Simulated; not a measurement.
**Molecular dynamics of SiH2S2 (part 1 of 2)**

The run: molecular dynamics of SiH2S2, SMILES [SiH2]1SS1. Method and program: RKS BLYP-d3bjatm/6-31G*.

The geometry comes from this level: PBE0-D4/def2-TZVP. Figures and captions count atoms from 1; the log counts them from 0 in places.

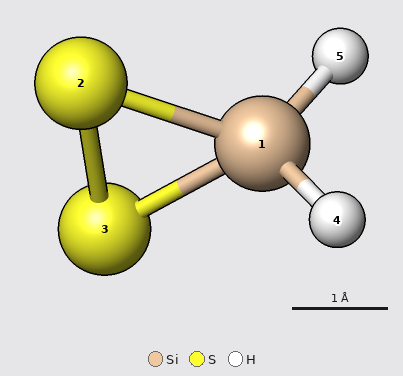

Figure 1. The structure as given in the input (ball-and-stick view, seen at a tilt; atoms are numbered from 1 in the order of the input). Bond lengths as drawn: H–Si 1.48 Å, S–S 2.15 Å and S–Si 2.09 Å.

## Results in brief

- outcome: finished
- mean temperature over the second half: 674 K
- trajectory: 50 steps, 25 fs
- ensemble: nvt_langevin
- temperature in the input: 1500 K
- time step: 0.5 fs
- potential energy (last step): −29579.4634 eV
- mean-field energy (last step): −29579.1323 eV
- dispersion energy (last step): −0.3311 eV
- SCF solution under orbital rotations (last step): stable
- largest force (length of the vector) (last step): 1.901 eV/Å
- dipole moment (last step): 3.13 D
- hardware: 2 threads of Arm Neoverse V2, 23 GiB of memory available, shared host
- wall time: 34 s (CPU time 64 s)
- peak memory: 0.11 GiB

## Notes

So short a trajectory is not equilibrated. The logged temperature at the start can lie below the typed one, since it is counted over all degrees of freedom. The temperature stays far from the 1500 K of the thermostat over the second half: the run isn't equilibrated.

## Input
```yaml
crystal:
  periodic: [false, false, false]
  atoms:
    - {symbol: Si, position_ang: [-0.240247, 0.214394, -0.210251]}
    - {symbol: S, position_ang: [1.730736, -0.309945, 0.266533]}
    - {symbol: S, position_ang: [0.066736, -1.347206, 1.151438]}
    - {symbol: H, position_ang: [-0.743894, -0.126035, -1.556382]}
    - {symbol: H, position_ang: [-0.763429, 1.495092, 0.307161]}
basis:
  gaussian: {orbitals: "6-31G*"}
hamiltonian: {xc: {name: BLYP}, dispersion: d3bjatm}
md: {timestep: 0.5 fs, n_steps: 50, ensemble: nvt_langevin, temperature: 1500, initial_velocities: maxwell_boltzmann, friction: 0.01, seed: 427}
```

Command:
```bash
dft run in.yaml --threads 2 --pin off --events-out ev --progress --plain --max-ram 4352MiB
```

## Output
```
Functional definition: BLYP
  name "BLYP"
  cite "Becke, Phys. Rev. A 38, 3098 (1988) doi:10.1103/PhysRevA.38.3098"
  cite "Lee, Yang & Parr, Phys. Rev. B 37, 785 (1988) doi:10.1103/PhysRevB.37.785"
  parameter beta = 0.0042
  parameter a = 0.04918
  parameter b = 0.132
  parameter c = 0.2533
  parameter d = 0.349
  exchange = b88_x(beta = beta)
  correlation = lyp_c(a = a, b = b, c = c, d = d)
714 factors; their error is unknown
mean field evaluation 1: about -29578.5409 eV, gradient 1.7e1 eV
mean field evaluation 2: about -29578.3536 eV, gradient 2.0e1 eV
mean field evaluation 4: about -29579.5231 eV, gradient 1.6e0 eV
mean field evaluation 8: about -29579.4774 eV, gradient 1.3e-2 eV
mean field -29579.47743034 eV, -1087.0257458752 hartree, gradient 4.9e-5 eV, S^2 0.000000; 0 other end points of the search recorded, 0 dependent functions left out
the calculation of the forces begins
reference -29579.47773157 eV, -1087.0257569451 hartree; 24, 24 occupied and 37, 37 virtual orbitals, 714 factors
md step     0: t =     0.00 fs  T =  1200.0 K  F+E_penalty+E_count = -29579.81334104 eV  E_kin = 0.775560 eV  (24 SCF iters)
these checks for a lower state are left out or cut short: starts, cluster_reference, orbital_swaps, neighbouring_geometries, increment
714 factors; their error is unknown
mean field evaluation 16: about -29579.5227 eV, gradient 2.0e-3 eV
mean field -29579.46808858 eV, -1087.0254025717 hartree, gradient 6.8e-6 eV, S^2 0.000000; 0 other end points of the search recorded, 0 dependent functions left out
the calculation of the forces begins
reference -29579.46838923 eV, -1087.0254136202 hartree; 24, 24 occupied and 37, 37 virtual orbitals, 714 factors
md step     1: t =     0.50 fs  T =  1249.1 K  F+E_penalty+E_count = -29579.80366196 eV  E_kin = 0.807263 eV  (29 SCF iters, 3 dispersion substeps)
[... from here on the SCF iterations and repeated set-up lines of each step are left out, up to the last step ...]
md step     2: t =     1.00 fs  T =  1189.7 K  F+E_penalty+E_count = -29579.78969986 eV  E_kin = 0.768875 eV  (28 SCF iters, 3 dispersion substeps)
md step     3: t =     1.50 fs  T =  1050.9 K  F+E_penalty+E_count = -29579.77199965 eV  E_kin = 0.679190 eV  (28 SCF iters, 3 dispersion substeps)
md step     4: t =     2.00 fs  T =  1027.9 K  F+E_penalty+E_count = -29579.75095181 eV  E_kin = 0.664313 eV  (28 SCF iters, 3 dispersion substeps)
md step     5: t =     2.50 fs  T =   976.7 K  F+E_penalty+E_count = -29579.72527785 eV  E_kin = 0.631247 eV  (28 SCF iters, 3 dispersion substeps)
md step     6: t =     3.00 fs  T =   957.2 K  F+E_penalty+E_count = -29579.69466608 eV  E_kin = 0.618650 eV  (29 SCF iters, 3 dispersion substeps)
md step     7: t =     3.50 fs  T =   892.3 K  F+E_penalty+E_count = -29579.66121246 eV  E_kin = 0.576684 eV  (29 SCF iters, 3 dispersion substeps)
md step     8: t =     4.00 fs  T =   834.4 K  F+E_penalty+E_count = -29579.62614745 eV  E_kin = 0.539285 eV  (28 SCF iters, 3 dispersion substeps)
md step     9: t =     4.50 fs  T =   802.8 K  F+E_penalty+E_count = -29579.58991209 eV  E_kin = 0.518827 eV  (28 SCF iters, 3 dispersion substeps)
md step    10: t =     5.00 fs  T =   768.9 K  F+E_penalty+E_count = -29579.55434503 eV  E_kin = 0.496942 eV  (29 SCF iters, 3 dispersion substeps)
md step    11: t =     5.50 fs  T =   664.9 K  F+E_penalty+E_count = -29579.51963136 eV  E_kin = 0.429697 eV  (29 SCF iters, 3 dispersion substeps)
md step    12: t =     6.00 fs  T =   581.5 K  F+E_penalty+E_count = -29579.48614576 eV  E_kin = 0.375806 eV  (29 SCF iters, 3 dispersion substeps)
md step    13: t =     6.50 fs  T =   483.0 K  F+E_penalty+E_count = -29579.45638259 eV  E_kin = 0.312134 eV  (29 SCF iters, 3 dispersion substeps)
md step    14: t =     7.00 fs  T =   508.7 K  F+E_penalty+E_count = -29579.43076397 eV  E_kin = 0.328767 eV  (29 SCF iters, 3 dispersion substeps)
md step    15: t =     7.50 fs  T =   484.0 K  F+E_penalty+E_count = -29579.40658262 eV  E_kin = 0.312817 eV  (29 SCF iters, 3 dispersion substeps)
md step    16: t =     8.00 fs  T =   489.2 K  F+E_penalty+E_count = -29579.38604111 eV  E_kin = 0.316201 eV  (25 SCF iters, 3 dispersion substeps)
md step    17: t =     8.50 fs  T =   428.4 K  F+E_penalty+E_count = -29579.37330372 eV  E_kin = 0.276848 eV  (29 SCF iters, 3 dispersion substeps)
md step    18: t =     9.00 fs  T =   434.3 K  F+E_penalty+E_count = -29579.36554092 eV  E_kin = 0.280712 eV  (29 SCF iters, 3 dispersion substeps)
md step    19: t =     9.50 fs  T =   455.8 K  F+E_penalty+E_count = -29579.36128268 eV  E_kin = 0.294556 eV  (29 SCF iters, 3 dispersion substeps)
md step    20: t =    10.00 fs  T =   518.6 K  F+E_penalty+E_count = -29579.36191618 eV  E_kin = 0.335156 eV  (29 SCF iters, 3 dispersion substeps)
md step    21: t =    10.50 fs  T =   492.9 K  F+E_penalty+E_count = -29579.36654657 eV  E_kin = 0.318532 eV  (29 SCF iters, 3 dispersion substeps)
md step    22: t =    11.00 fs  T =   532.0 K  F+E_penalty+E_count = -29579.37170521 eV  E_kin = 0.343835 eV  (29 SCF iters, 3 dispersion substeps)
md step    23: t =    11.50 fs  T =   474.0 K  F+E_penalty+E_count = -29579.37441151 eV  E_kin = 0.306318 eV  (29 SCF iters, 3 dispersion substeps)
md step    24: t =    12.00 fs  T =   404.6 K  F+E_penalty+E_count = -29579.37609307 eV  E_kin = 0.261522 eV  (29 SCF iters, 3 dispersion substeps)
md step    25: t =    12.50 fs  T =   384.5 K  F+E_penalty+E_count = -29579.37880841 eV  E_kin = 0.248506 eV  (29 SCF iters, 3 dispersion substeps)
md step    26: t =    13.00 fs  T =   376.8 K  F+E_penalty+E_count = -29579.38319722 eV  E_kin = 0.243508 eV  (29 SCF iters, 3 dispersion substeps)
md step    27: t =    13.50 fs  T =   380.9 K  F+E_penalty+E_count = -29579.38955871 eV  E_kin = 0.246164 eV  (29 SCF iters, 3 dispersion substeps)
md step    28: t =    14.00 fs  T =   477.8 K  F+E_penalty+E_count = -29579.39977948 eV  E_kin = 0.308787 eV  (29 SCF iters, 3 dispersion substeps)
md step    29: t =    14.50 fs  T =   546.1 K  F+E_penalty+E_count = -29579.41308252 eV  E_kin = 0.352950 eV  (29 SCF iters, 3 dispersion substeps)
md step    30: t =    15.00 fs  T =   529.7 K  F+E_penalty+E_count = -29579.42586880 eV  E_kin = 0.342345 eV  (29 SCF iters, 3 dispersion substeps)
md step    31: t =    15.50 fs  T =   523.9 K  F+E_penalty+E_count = -29579.43754345 eV  E_kin = 0.338620 eV  (29 SCF iters, 3 dispersion substeps)
md step    32: t =    16.00 fs  T =   595.6 K  F+E_penalty+E_count = -29579.44917807 eV  E_kin = 0.384948 eV  (29 SCF iters, 3 dispersion substeps)
md step    33: t =    16.50 fs  T =   602.9 K  F+E_penalty+E_count = -29579.45895848 eV  E_kin = 0.389641 eV  (29 SCF iters, 3 dispersion substeps)
md step    34: t =    17.00 fs  T =   738.6 K  F+E_penalty+E_count = -29579.46605295 eV  E_kin = 0.477326 eV  (25 SCF iters, 3 dispersion substeps)
md step    35: t =    17.50 fs  T =   803.6 K  F+E_penalty+E_count = -29579.46906049 eV  E_kin = 0.519355 eV  (29 SCF iters, 3 dispersion substeps)
md step    36: t =    18.00 fs  T =   671.6 K  F+E_penalty+E_count = -29579.46847803 eV  E_kin = 0.434070 eV  (29 SCF iters, 3 dispersion substeps)
md step    37: t =    18.50 fs  T =   619.7 K  F+E_penalty+E_count = -29579.46765905 eV  E_kin = 0.400524 eV  (29 SCF iters, 3 dispersion substeps)
md step    38: t =    19.00 fs  T =   611.4 K  F+E_penalty+E_count = -29579.46555530 eV  E_kin = 0.395152 eV  (30 SCF iters, 3 dispersion substeps)
md step    39: t =    19.50 fs  T =   641.2 K  F+E_penalty+E_count = -29579.46169231 eV  E_kin = 0.414386 eV  (30 SCF iters, 3 dispersion substeps)
md step    40: t =    20.00 fs  T =   711.9 K  F+E_penalty+E_count = -29579.45648814 eV  E_kin = 0.460106 eV  (28 SCF iters, 3 dispersion substeps)
md step    41: t =    20.50 fs  T =   728.1 K  F+E_penalty+E_count = -29579.45065646 eV  E_kin = 0.470558 eV  (28 SCF iters, 3 dispersion substeps)
md step    42: t =    21.00 fs  T =   723.6 K  F+E_penalty+E_count = -29579.44521704 eV  E_kin = 0.467643 eV  (28 SCF iters, 3 dispersion substeps)
md step    43: t =    21.50 fs  T =   809.8 K  F+E_penalty+E_count = -29579.44088237 eV  E_kin = 0.523357 eV  (29 SCF iters, 3 dispersion substeps)
md step    44: t =    22.00 fs  T =   868.1 K  F+E_penalty+E_count = -29579.43895733 eV  E_kin = 0.561039 eV  (29 SCF iters, 3 dispersion substeps)
md step    45: t =    22.50 fs  T =   819.6 K  F+E_penalty+E_count = -29579.44023370 eV  E_kin = 0.529707 eV  (30 SCF iters, 3 dispersion substeps)
md step    46: t =    23.00 fs  T =   932.1 K  F+E_penalty+E_count = -29579.44426908 eV  E_kin = 0.602448 eV  (29 SCF iters, 3 dispersion substeps)
md step    47: t =    23.50 fs  T =   974.6 K  F+E_penalty+E_count = -29579.44994386 eV  E_kin = 0.629866 eV  (29 SCF iters, 3 dispersion substeps)
md step    48: t =    24.00 fs  T =   869.0 K  F+E_penalty+E_count = -29579.45517663 eV  E_kin = 0.561610 eV  (29 SCF iters, 3 dispersion substeps)
md step    49: t =    24.50 fs  T =   831.0 K  F+E_penalty+E_count = -29579.45941245 eV  E_kin = 0.537064 eV  (30 SCF iters, 3 dispersion substeps)
these checks for a lower state are left out or cut short: starts, cluster_reference, orbital_swaps, neighbouring_geometries, increment
714 factors; their error is unknown
mean field -29579.13198127 eV, -1087.0130508560 hartree, gradient 8.2e-6 eV, S^2 0.000000; 0 other end points of the search recorded, 0 dependent functions left out
the calculation of the forces begins
reference -29579.13228949 eV, -1087.0130621827 hartree; 24, 24 occupied and 37, 37 virtual orbitals, 714 factors
714 factors; their error is unknown
mean field -29579.13198127 eV, -1087.0130508560 hartree, gradient 8.1e-6 eV, S^2 0.000000; 1 other end points of the search recorded, 0 dependent functions left out
the calculation of the forces begins
reference -29579.13228949 eV, -1087.0130621827 hartree; 24, 24 occupied and 37, 37 virtual orbitals, 714 factors
md step    50: t =    25.00 fs  T =   760.2 K  F+E_penalty+E_count = -29579.46304777 eV  E_kin = 0.491322 eV  (26 SCF iters, 3 dispersion substeps)
```

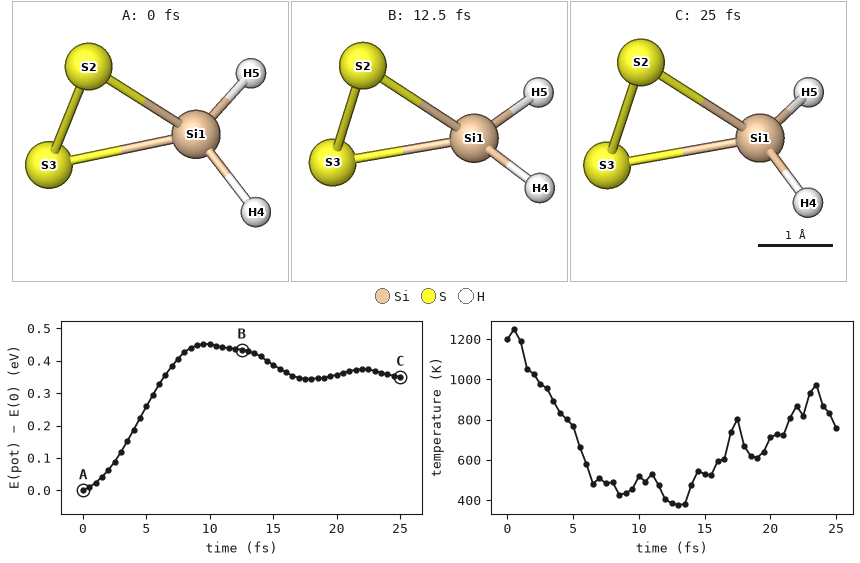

Figure 2. Frames of the molecular dynamics (ball-and-stick, seen at a tilt) above the curves, on which the letters mark them. The trajectory kept here has 51 frames over 25 fs. The temperature starts at 1200 K, ranges from 377 to 1249 K and averages 674 K over the second half. The potential energy ends 0.350 eV above its first value. After an unweighted best fit of the last frame on the first, the root-mean-square displacement is 0.20 Å.

```
Total energy: -29579.46335599 eV, -1087.0252286523 hartree
Atom 0 at    -0.283982     0.272405    -0.231227 Å, force     1.493193    -0.623697     0.998364 eV/Å
Atom 1 at     1.890881    -0.364353     0.370562 Å, force    -1.538682     0.696741    -0.156027 eV/Å
Atom 2 at     0.025179    -1.298363     1.206697 Å, force     0.004926    -0.032929    -0.213857 eV/Å
Atom 3 at    -0.296336    -0.152115    -1.666032 Å, force    -0.515417     0.384944     0.093754 eV/Å
Atom 4 at    -1.079949     1.437694     0.394007 Å, force     0.555980    -0.425060    -0.722234 eV/Å
Dipole moment:    -0.447432     0.351455    -0.318012 e Å
```

## Trajectory as extended XYZ (Å, eV, eV/Å), 36 of the 51 frames kept, from step=0 to step=50
```
5
Properties=species:S:1:pos:R:3:forces:R:3 step=0 time_fs=0.0 energy=-29579.81334 temperature=1200.0
Si   -0.2402    0.2144   -0.2103   -0.5884   0.5388  -0.4749
S     1.7307   -0.3099    0.2665    1.4848   0.3486  -0.2877
S     0.0667   -1.3472    1.1514   -0.7350  -1.0352   0.8928
H    -0.7439   -0.1260   -1.5564   -0.0794  -0.0314  -0.1861
H    -0.7634    1.4951    0.3072   -0.0820   0.1792   0.0559
5
Properties=species:S:1:pos:R:3:forces:R:3 step=1 time_fs=0.5 energy=-29579.80366 temperature=1249.1
Si   -0.2426    0.2108   -0.2081   -0.6082   0.6578  -0.6889
S     1.7329   -0.3133    0.2678    1.4686   0.4159  -0.3179
S     0.0672   -1.3417    1.1492   -0.7778  -1.1801   1.0017
H    -0.7355   -0.1055   -1.5690   -0.0388  -0.0755  -0.1079
H    -0.7863    1.4899    0.2920   -0.0437   0.1820   0.1129
5
Properties=species:S:1:pos:R:3:forces:R:3 step=3 time_fs=1.5 energy=-29579.77200 temperature=1050.9
Si   -0.2478    0.2039   -0.2034   -0.6187   0.8645  -1.1381
S     1.7380   -0.3203    0.2703    1.4043   0.5416  -0.3697
S     0.0674   -1.3319    1.1446   -0.8405  -1.4619   1.2152
H    -0.7167   -0.0689   -1.5937    0.0389  -0.1533   0.0666
H    -0.8322    1.4761    0.2643    0.0160   0.2090   0.2260
5
Properties=species:S:1:pos:R:3:forces:R:3 step=4 time_fs=2.0 energy=-29579.75095 temperature=1027.9
Si   -0.2505    0.2006   -0.2005   -0.6241   0.9846  -1.3492
S     1.7407   -0.3235    0.2722    1.3703   0.5990  -0.3935
S     0.0676   -1.3276    1.1426   -0.8657  -1.6010   1.3200
H    -0.7072   -0.0519   -1.6047    0.0729  -0.1889   0.1536
H    -0.8536    1.4695    0.2541    0.0465   0.2062   0.2691
5
Properties=species:S:1:pos:R:3:forces:R:3 step=6 time_fs=3.0 energy=-29579.69467 temperature=957.2
Si   -0.2553    0.1940   -0.1939   -0.6520   1.2283  -1.8390
S     1.7452   -0.3295    0.2763    1.3426   0.7042  -0.4347
S     0.0683   -1.3189    1.1393   -0.9155  -1.9030   1.5483
H    -0.6847   -0.0193   -1.6289    0.1392  -0.2472   0.3775
H    -0.8915    1.4546    0.2389    0.0856   0.2178   0.3478
5
Properties=species:S:1:pos:R:3:forces:R:3 step=7 time_fs=3.5 energy=-29579.66121 temperature=892.3
Si   -0.2573    0.1910   -0.1910   -0.6691   1.3633  -2.0677
S     1.7475   -0.3323    0.2785    1.3361   0.7568  -0.4554
S     0.0689   -1.3146    1.1376   -0.9415  -2.0552   1.6661
H    -0.6729   -0.0045   -1.6397    0.1654  -0.2787   0.4738
H    -0.9110    1.4474    0.2305    0.1091   0.2138   0.3833
```
